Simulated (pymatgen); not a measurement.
# LiTiO₂: X-ray and neutron lines compared

LiTiO₂ in the hexagonal space group P6₃mc, with a = 2.901 Å and c = 10.252 Å (computed by DFT). Both patterns were computed from this one structure by kinematic theory, for Cu Kα radiation (1.5418 Å) and neutrons of 1.1545 Å (nuclear scattering alone). The axis Q = 4π sin θ/λ doesn’t depend on the wavelength, so lines of the same planes stand at the same place.

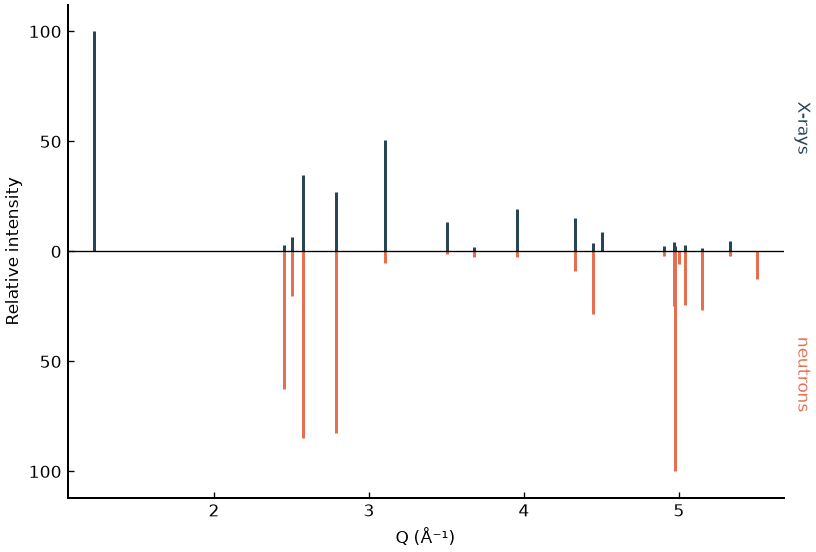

In the range that both cover, (002) (d = 5.126 Å) is the strongest line with X-rays and (114) (d = 1.262 Å) with neutrons. (114) goes from 2 % with X-rays to 100 % with neutrons. (103) goes from 51 % with X-rays to 5 % with neutrons. X-rays scatter from electrons, so Ti with 22 of them outweighs Li with 3, and the atoms' scattering falls off towards high Q. Neutrons scatter from nuclei, without such a fall-off, and with scattering lengths that have nothing to do with the number of electrons: −3.4 fm for Ti, 5.8 fm for O and −1.9 fm for Li. The negative sign of Ti and Li means a phase opposite to that of the other nuclei. The X-ray pattern was computed with B factors of 1.2 to 2.1 Å², the neutron pattern with the atoms at rest. Both patterns are scaled to their strongest line in the range shown; lines under about 1 % are missing. The structure is taken as given: this run doesn't tell whether it is the form that the compound takes at room conditions.

Wall times of the underlying runs (pymatgen, LiTiO2), all on 1 thread of Arm Neoverse V2, shared host:

| run | wall time |
| --- | --- |
| X-ray powder pattern | 1.2 s |
| neutron powder pattern | 1.2 s |
